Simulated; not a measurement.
**C₂H₅AlBNO: reading failed and doubtful runs**

3 inputs were typed for C₂H₅AlBNO. Each is run as it stands; the log then has to tell whether the result can be used.

Program: an electronic-structure code, Gaussian basis. Level of theory: the settings change from run to run. These are calculated values, not measurements.

## 1. The relaxed structure

The structure was relaxed beforehand with PBE0-D4 in a triple-zeta def2 set.

SMILES `C=[N][Al]1[O][B]1C`, 11 atoms, charge 0, spin multiplicity 1.

Atoms are counted from 1 here; the program's logs count them from 0.

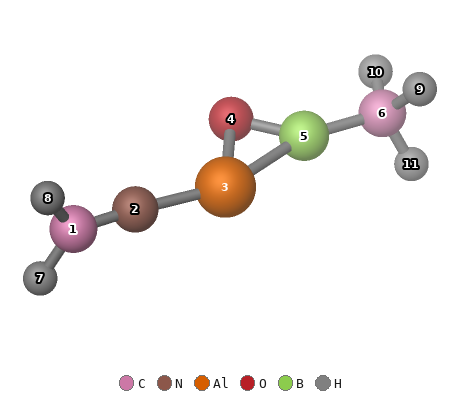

The geometry (carbon pink, nitrogen brown, aluminium orange, oxygen red, boron green, hydrogen grey); atoms are numbered from 1 in the order of the file.

## 2. Try 1

Contents of in.yaml:

```yaml
crystal:
  periodic: [false, false, false]
  atoms:
    - {symbol: C, position_ang: [-2.057901, 0.110748, 1.371379]}
    - {symbol: N, position_ang: [-1.346676, 0.024413, 0.741284]}
    - {symbol: Al, position_ang: [-0.363435, -0.276084, 0.214318]}
    - {symbol: O, position_ang: [0.365130, 0.698133, -0.152508]}
    - {symbol: B, position_ang: [0.823448, 0.011782, -0.475164]}
    - {symbol: C, position_ang: [1.479766, -0.187636, -0.950752]}
    - {symbol: H, position_ang: [-2.366101, 0.209837, 0.883815]}
    - {symbol: H, position_ang: [-1.760519, 0.116502, 2.120121]}
    - {symbol: H, position_ang: [1.870790, -0.719429, -0.740531]}
    - {symbol: H, position_ang: [2.105090, 0.428323, -1.304237]}
    - {symbol: H, position_ang: [1.283253, -0.575513, -1.799537]}
basis:
  gaussian: {orbitals: aug-cc-pVDZ}
hamiltonian: {xc: {name: PBE0-DH}, pseudopotentials: {relativity: scalar}}
```

On the command line:

```bash
> dft run in.yaml --threads 4 --pin off --events-out ev --progress --plain --max-ram 10444MiB
```

The program printed:

```text
Functional definition: PBE0-DH
  name "PBE0-DH"
  cite "Brémond & Adamo, J. Chem. Phys. 135, 024106 (2011) doi:10.1063/1.3604569"
  cite "Perdew, Burke & Ernzerhof, Phys. Rev. Lett. 77, 3865 (1996) doi:10.1103/PhysRevLett.77.3865"
  parameter a = 1/2
  parameter c = 1/8
  exchange = (1 - a)*pbe_x + a*exact_x
  correlation = (1 - c)*pbe_c + c*(mp2_os + mp2_ss)
1836 factors; integrals over basis functions are off by at most 2.5e-4 eV
mean field evaluation 1: about -12820.7598 eV, gradient 1.4e2 eV
mean field evaluation 2: about -12820.9421 eV, gradient 1.4e2 eV
mean field evaluation 4: about -12857.3754 eV, gradient 3.9e1 eV
mean field evaluation 8: about -12861.5590 eV, gradient 5.4e-1 eV
mean field evaluation 16: about -12861.5770 eV, gradient 8.9e-4 eV
mean field evaluation 32: about -12853.9025 eV, gradient 2.0e1 eV
mean field -12861.57703287 eV, -472.6542380678 hartree, gradient 7.2e-6 eV, S^2 0.000000; 0 other end points of the search recorded, 0 dependent functions left out
10 core orbitals not correlated: weight in the atoms' cores, before any rotation towards them, 0.993 or more for the frozen orbitals, at most 0.004 for the correlated occupied ones
reference -12861.57708186 eV, -472.6542398685 hartree; 15, 15 occupied and 162, 162 virtual orbitals, 1836 factors
second order -24.31832618 eV of doubles, -0.00000000 eV of singles
Total energy: -12864.61687264 eV, -472.7659501189 hartree
Relativity: scalar
```

Run time: 7.5 s. Hardware: 4 threads of Arm Neoverse V2, shared host; peak memory 0.74 GiB.

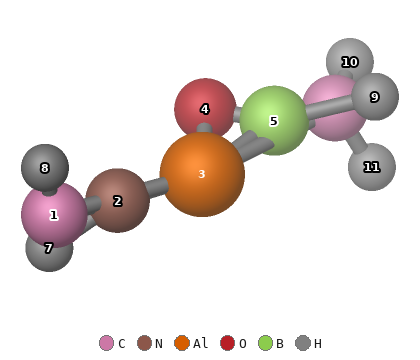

The geometry of this input.

Diagnosis: It ended without an error, which proves nothing about the input. The geometry is squeezed well below its size. The shortest distance is 0.59 Å (C1–H7), against 1.09 Å in the relaxed molecule. Its coordinates are also moved off the relaxed structure (shortest distance 0.59 Å, against 1.09 Å), and have to be restored too. Its energy is no property of the relaxed molecule. Fix: use the relaxed coordinates.

## 3. Try 2

Contents of in.yaml:

```yaml
crystal:
  periodic: [false, false, false]
  atoms:
    - {symbol: C, position_ang: [-2.963883, 0.205312, 1.931107]}
    - {symbol: N, position_ang: [-1.936088, 0.025307, 1.253628]}
    - {symbol: Al, position_ang: [-0.531694, -0.364425, 0.304211]}
    - {symbol: O, position_ang: [0.553495, 1.008051, -0.222896]}
    - {symbol: B, position_ang: [1.169356, -0.036938, -0.745606]}
    - {symbol: C, position_ang: [2.435550, -0.309208, -1.592536]}
    - {symbol: H, position_ang: [-3.949004, 0.388176, 1.474490]}
    - {symbol: H, position_ang: [-2.954872, 0.200115, 3.032163]}
    - {symbol: H, position_ang: [3.101893, -1.001267, -1.070690]}
    - {symbol: H, position_ang: [2.977653, 0.616807, -1.806544]}
    - {symbol: H, position_ang: [2.162994, -0.788829, -2.536729]}
basis:
  gaussian: {orbitals: def2-TZVPD}
total_charge: 4
hamiltonian: {xc: {name: BLYP}, dispersion: d3bj}
```

Launched as before.

The program printed:

```text
Functional definition: BLYP
  name "BLYP"
  cite "Becke, Phys. Rev. A 38, 3098 (1988) doi:10.1103/PhysRevA.38.3098"
  cite "Lee, Yang & Parr, Phys. Rev. B 37, 785 (1988) doi:10.1103/PhysRevB.37.785"
  parameter beta = 0.0042
  parameter a = 0.04918
  parameter b = 0.132
  parameter c = 0.2533
  parameter d = 0.349
  exchange = b88_x(beta = beta)
  correlation = lyp_c(a = a, b = b, c = c, d = d)
1395 factors; their error is unknown
mean field evaluation 1: about -12827.2183 eV, gradient 2.0e2 eV
mean field evaluation 2: about -12349.5259 eV, gradient 3.4e2 eV
mean field evaluation 4: about -12742.1497 eV, gradient 1.8e2 eV
mean field evaluation 8: about -12901.2453 eV, gradient 2.4e0 eV
mean field evaluation 16: about -12875.2586 eV, gradient 5.8e1 eV
mean field evaluation 32: about -12901.0961 eV, gradient 5.4e0 eV
mean field -12901.28050368 eV, -474.1133137083 hartree, gradient 2.7e-5 eV, S^2 0.000000; 6 other end points of the search recorded, 0 dependent functions left out
reference -12901.28087751 eV, -474.1133274462 hartree; 23, 23 occupied and 253, 253 virtual orbitals, 1395 factors
Total energy: -12901.70043054 eV, -474.1287457355 hartree
```

It took 15 s on 4 threads of Arm Neoverse V2, shared host; peak memory 0.5 GiB.

Diagnosis: The run converged, but a converged run isn't a right one. The charge is far from anything that the molecule holds. It asks for charge +4; the species has 0. Its energy belongs to another ion. Cure: type the charge that the molecule really has.

## 4. Try 3

Contents of in.yaml:

```yaml
crystal:
  periodic: [false, false, false]
  atoms:
    - {symbol: C, position_ang: [-2.963883, 0.205312, 1.931107]}
    - {symbol: N, position_ang: [-1.936088, 0.025307, 1.253628]}
    - {symbol: Al, position_ang: [-0.531694, -0.364425, 0.304211]}
    - {symbol: O, position_ang: [0.553495, 1.008051, -0.222896]}
    - {symbol: B, position_ang: [1.169356, -0.036938, -0.745606]}
    - {symbol: C, position_ang: [2.435550, -0.309208, -1.592536]}
    - {symbol: H, position_ang: [-3.949004, 0.388176, 1.474490]}
    - {symbol: H, position_ang: [-2.954872, 0.200115, 3.032163]}
    - {symbol: H, position_ang: [3.101893, -1.001267, -1.070690]}
    - {symbol: H, position_ang: [2.977653, 0.616807, -1.806544]}
    - {symbol: H, position_ang: [2.162994, -0.788829, -2.536729]}
basis:
  gaussian: {orbitals: "6-31++G**", fitting: {mean_field: def2-universal-jkfit}}
total_charge: -2
hamiltonian: {xc: {name: PBEsol}}
```

The command is unchanged.

The program printed, shortened:

```text
Functional definition: PBEsol
  name "PBEsol"
  cite "Perdew et al., Phys. Rev. Lett. 100, 136406 (2008) doi:10.1103/PhysRevLett.100.136406"
  cite "Perdew, Burke & Ernzerhof, Phys. Rev. Lett. 77, 3865 (1996) doi:10.1103/PhysRevLett.77.3865"
  parent pbesol
[...]
597 factors; integrals over basis functions are off by at most 2.1e-1 eV
[...]
mean field -12913.59248961 eV, -474.5657708457 hartree, gradient 2.3e-5 eV, S^2 0.000000; 14 other end points of the search recorded, 0 dependent functions left out
reference -12913.59252567 eV, -474.5657721709 hartree; 26, 26 occupied and 122, 122 virtual orbitals, 597 factors
Total energy: -12913.59252567 eV, -474.5657721709 hartree
```

Run time: 12 s. Hardware: 4 threads of Arm Neoverse V2, shared host.

What is wrong: The run converged, but a converged run isn't a right one. The charge is far from anything that the molecule holds. It asks for charge -2; the species has 0. Its energy belongs to another ion. To mend it, type the charge that the molecule really has.

## 5. How the tries ended

```tsv
try	level	ended	cause	time
1	PBE0-DH/aug-cc-pVDZ	converged	the geometry is squeezed well below its size	7.5 s
2	BLYP/def2-TZVPD	converged	the charge is far from anything that the molecule holds	15 s
3	PBEsol/6-31++G**	converged	the charge is far from anything that the molecule holds	12 s
```

**Reading.** 3 converged. The dangerous case is the input that converges on a wrong geometry, charge, spin, basis or grid: often only a look at the input shows it.

A small anion of this charge may not be bound in the gas phase; the finite basis can hold electrons that would leave.
